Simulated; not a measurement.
System: CsEuCl3, space group Pm-3m.

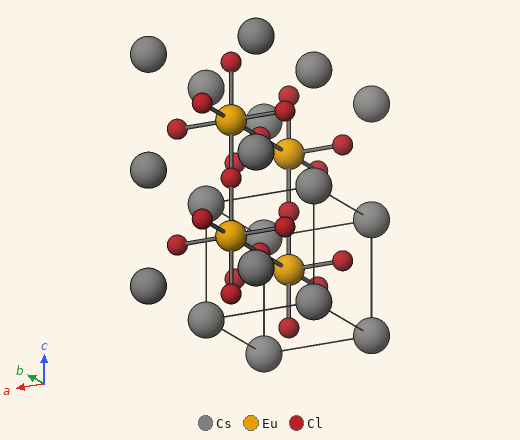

The structure (caesium grey, europium orange, chlorine red). 1×2×2 cells are drawn. Some periodic images of atoms are drawn too.

```yaml
crystal:
  lattice:
    - [5.63314, 0.00000, 0.00000]
    - [0.00000, 5.63314, 0.00000]
    - [0.00000, 0.00000, 5.63314]
  atoms:
    - { symbol: Cs, position: [0.00000, 0.00000, 0.00000] }
    - { symbol: Eu, position: [0.50000, 0.50000, 0.50000] }
    - { symbol: Cl, position: [0.50000, 0.50000, 0.00000] }
    - { symbol: Cl, position: [0.50000, 0.00000, 0.50000] }
    - { symbol: Cl, position: [0.00000, 0.50000, 0.50000] }
```

Computed with an electronic-structure code: PBEsol with U = 6 eV on Eu f; plane-wave spin-polarised DFT, collinear, default PAW files, self-consistent single point. Settings: cutoff 420 eV, 6×6×6 k-mesh, Fermi-Dirac occupations, smearing width 0.05 eV, search for lower states off, initial order ferro +, supercell matrix ([1, 0, 0], [0, 1, 0], [0, 0, 1]), start orbitals atoms, PAW set soft 2, starting moments 0 7 0 0 0 μB. The run is spin-polarised. Functional: PBEsol with U = 6 eV on Eu f. The cell is a computed entry of a database, at its computed volume; whether it is the phase that this substance takes at low temperature was not checked, so the results belong to this structure alone. The program's own search for lower states was off in the run that this rests on. The 4f shell is half filled, so it carries no orbital moment to first order.

What does the calculation give for the site moment?

By Hund's rule a half-filled 4f shell holds seven parallel spins, so Eu carries about 7 μB. The site moments add up to 6.81 μB, near the cell's 7.00 μB; the rest lies between the atoms. Symmetry leaves 3 kinds of site among the 5 atoms, and equivalent atoms carry values of equal size. Of the site moment by atom, the largest in size is 6.85 μB, on Eu2.

Site moment by atom:

```
atom  site moment (μB)
 Cs1              0.00
 Eu2              6.85
 Cl3             -0.01
 Cl4             -0.01
 Cl5             -0.01
```

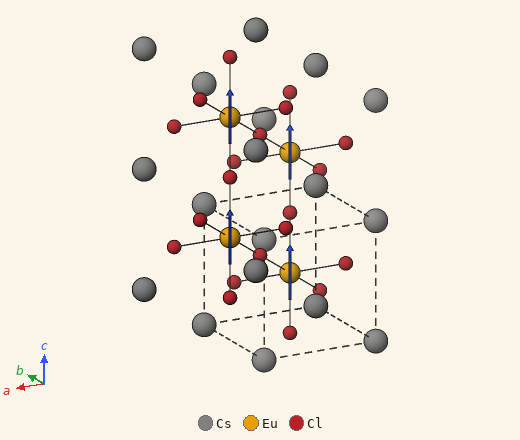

Site moment as arrows, the longest 6.85 μB. Up and down stand for the sign. Arrows give size and sign along the axis of quantisation, drawn up and down the page. 1×2×2 cells are drawn.

Cost of the run (SCF, PBEsol+U, spin-polarised, CsEuCl3, 5 atoms, k-mesh 6×6×6, cutoff 420 eV): 8.8 s of wall time on 4 threads of Arm Neoverse V1, shared host.

[Logs and program files are shortened in this print: banners, set-up blocks, solver, clock and traceback lines can be left out without a mark of their own.]

[Logs are printed without paths, hosts, clocks, repeated set-up lines and the standing remarks that a program may print on its own settings, such as how far it seeks lower states.]

[Hosts, paths, dates, database ids (printed as entryN), source tags and the programs' standing remarks are cut or masked in the printed files.]

[Where a cell is said to come from a database of computed structures, the database is the Materials Project.]
